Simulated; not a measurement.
# ZrO₂: electron bands

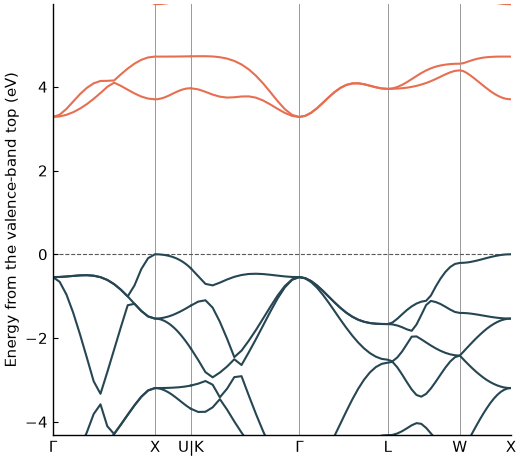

ZrO₂ in the cubic space group Fm3̄m, a = 5.070 Å. The bands below were computed with LDA (a plane-wave cutoff of 420 eV and 10 × 10 × 10 k-points). Zero is the top of the valence band.

Along this path the valence-band top lies at X and the conduction-band bottom at Γ. The gap between them is 3.28 eV and indirect; the smallest vertical gap is 3.70 eV, at X. LDA as a rule gives too small a gap, so the measured one is probably larger. Pure ZrO₂ takes this form only at high temperature.

| point | highest filled (eV) | lowest empty (eV) | difference (eV) |
| --- | --- | --- | --- |
| Γ | −0.55 | 3.28 | 3.82 |
| X | 0.00 | 3.70 | 3.70 |
| U | −0.34 | 3.96 | 4.30 |
| K | −0.34 | 3.96 | 4.30 |
| L | −1.67 | 3.95 | 5.62 |
| W | −0.21 | 4.39 | 4.60 |

Run time: 3.8 s on 2 threads of Arm Neoverse V1, shared host (SCF, bands and DOS, LDA, ZrO2, 3 atoms, k-mesh 10×10×10, cutoff 420 eV, dense mesh 16×16×16).
